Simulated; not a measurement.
**SiO2: what a guessed cell relaxes into**

Aim: relax a trial structure of SiO2 and see where it ends.

Method: DFT PBE+D3(BJ), scalar-relativistic, plane waves, PAW.

2 further runs of the same task are left out: 1 that didn't finish, 1 set aside as unsound or not needed.

## 1. The starting structure

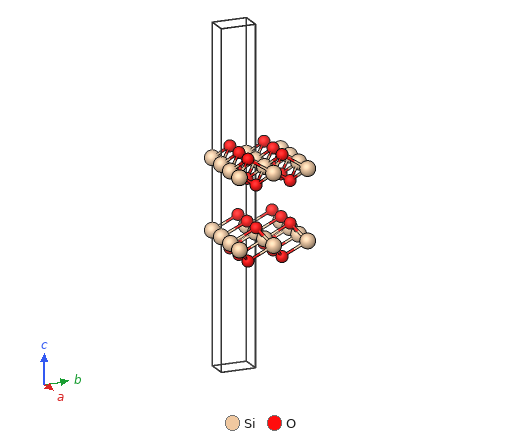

The starting structure, seen slightly off an axis (silicon light orange, oxygen red). 3×2×1 cells are drawn. Atoms on the faces are drawn again on the opposite ones.

Structure file:

```cif
data_structure
_symmetry_space_group_name_H-M 'P 1'
_symmetry_Int_Tables_number 1
_cell_length_a 2.6448
_cell_length_b 2.7254
_cell_length_c 21.0000
_cell_angle_alpha 90.000
_cell_angle_beta 90.000
_cell_angle_gamma 119.027
_cell_volume 132.36
loop_
_atom_site_label
_atom_site_type_symbol
_atom_site_fract_x
_atom_site_fract_y
_atom_site_fract_z
_atom_site_occupancy
Si1 Si 0.00000 0.00000 0.39470 1
Si2 Si 0.00000 0.00000 0.60530 1
O1 O 0.33156 0.66312 0.43786 1
O2 O 0.66844 0.33688 0.35154 1
O3 O 0.66844 0.33688 0.64846 1
O4 O 0.33156 0.66312 0.56214 1
```

Recipe of the guess: sheets of the CoO2 type as a bilayer. Lengths come from tabulated atomic sizes and are only a guess.

Only a and b are periodic; c spans vacuum, so the box's volume, pressure and space group aren't properties of the sheet.

## 2. Probe: one point on a coarse mesh

Contents of input.yaml:

```yaml
crystal:
  lattice:
    - [2.64480786, 0.0, 0.0]
    - [-1.32240393, 2.38307918, 0.0]
    - [0.0, 0.0, 21.0]
  atoms:
    - { symbol: Si, position: [0.0, 0.0, 0.39469986] }
    - { symbol: Si, position: [0.0, 0.0, 0.60530014] }
    - { symbol: O, position: [0.33156081, 0.66312163, 0.43785714] }
    - { symbol: O, position: [0.66843919, 0.33687837, 0.35154257] }
    - { symbol: O, position: [0.66843919, 0.33687837, 0.64845743] }
    - { symbol: O, position: [0.33156081, 0.66312163, 0.56214286] }
  periodic: [true, true, false]
basis:
  ecutwfc: 420
kpoints:
  mp_grid: { grid: [8, 8, 1] }
hamiltonian:
  xc: pbe
  dispersion: d3bj
scf:
  occupations: { method: gaussian, width: 0.1 }
  lower_state_search: "off"
output:
  forces: true
  stress: true
  eigenvalues: true
```

The run is started by

```bash
$ dft run input.yaml --threads 1 --pin off --max-ram 2560MiB --backend cpu --events-out ev --progress --plain --runs-dir out
```

Log (excerpt; [...] marks lines left out):

```text
Warning: crystal.periodic: the lattice vector that does not repeat stood 0.000° off the slab's normal, 21.000 Å along it as the deck builds it. The run solves the slab on a vector along the normal, 36.270 Å long, with every atom where it was (on the deck's vector they left 14.76 Å outside [...]
Warning: RAYON_NUM_THREADS=1 ignored (pool sized by the plan → 1); use --threads N
[...]
Pseudopotentials: kind: paw
Pseudopotential: Si, paw, valence charge 4, recommended cutoff 420 eV (normal), Si.paw
Pseudopotential: O, paw, valence charge 6, recommended cutoff 420 eV (normal), O.paw
Functional definition: PBE
[...]
Crystal: 6 atoms, lattice volume = 228.605 Å³
Basis set: ecut = 420 eV, 4519 PW (Γ), exchange–correlation on 36×40×486 points (8 copies of the dense FFT grid, shifted against one another)
[...]
an eigenvalue changed by more than its tolerance at an iteration that met the thresholds in force, so the SCF went on 1 time: the last check found none over its tolerance
Free energy (F): -3547.025017 eV
[...]
E sigma→0 (E₀):  -3547.025017 eV
Fermi energy:    -5.489783 eV
[...]
--- Forces (eV/Å), atoms counted from 1 ---
  atom   1  Si     0.00000000    -0.00452662    -0.05204724
  atom   2  Si    -0.00000000    -0.00452662     0.05204724
  atom   3  O      0.00000000     0.30517825    -0.15210523
  atom   4  O     -0.00000000    -0.30065154    -0.23497308
  atom   5  O     -0.00000000    -0.30065154     0.23497308
  atom   6  O      0.00000000     0.30517825     0.15210523
[...]
--- 2D stress c σ (N/m, compression-positive) ---
        6.261510      -0.000000       0.000000
       -0.000000      -9.177707       0.000000
        0.000000       0.000000       0.000000
  P = ½ c Tr σ = -1.4581 N/m
--- Band table (eV; the first three rows and the last of 21) ---
[... band rows left out ...]
[...]
  ° read free of the cell's end (the report's vacuum.weakly_bound_levels)
```

It took 14 s on 1 thread of Intel Xeon Platinum 8259CL at 2.50GHz (Skylake/Cascade Lake), shared host; peak memory 0.46 GiB.

From the probe: largest force 0.38 eV/Å, gap on this mesh 6.06 eV. A guess like this is first relaxed loosely on the coarse mesh.

[end of part 1 of 3]
